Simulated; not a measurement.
# How zinc reflects light

Zinc (Zn), space group P6₃/mmc (No. 194), a = 2.670 Å and c = 4.966 Å. The response was computed with PBE, for independent particles, on a mesh of 15 × 15 × 7 k-points. The carriers enter as a Drude term with a damping of 0.10 eV, which is set by hand. The field points across the optic axis.

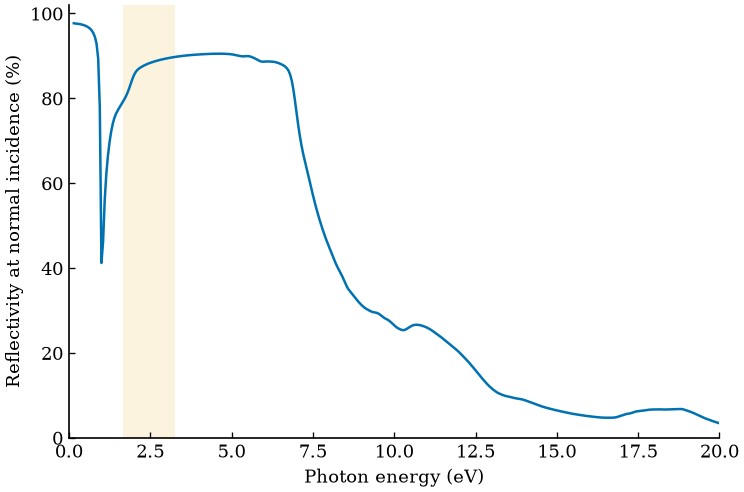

At 0.5 eV the metal reflects 97 % of the light. Within the visible range (shaded) the value runs between 79 and 90 %. The carriers alone would have a plasma energy of 8.5 eV; transitions between bands shape the curve as well.

Local fields are left out.

The run (SCF and optical response, PBE, Zn, 2 atoms, k-mesh 13×13×6, cutoff 420 eV, dense mesh 15×15×7) took 68 s on 4 threads of Arm Neoverse V1, shared host.
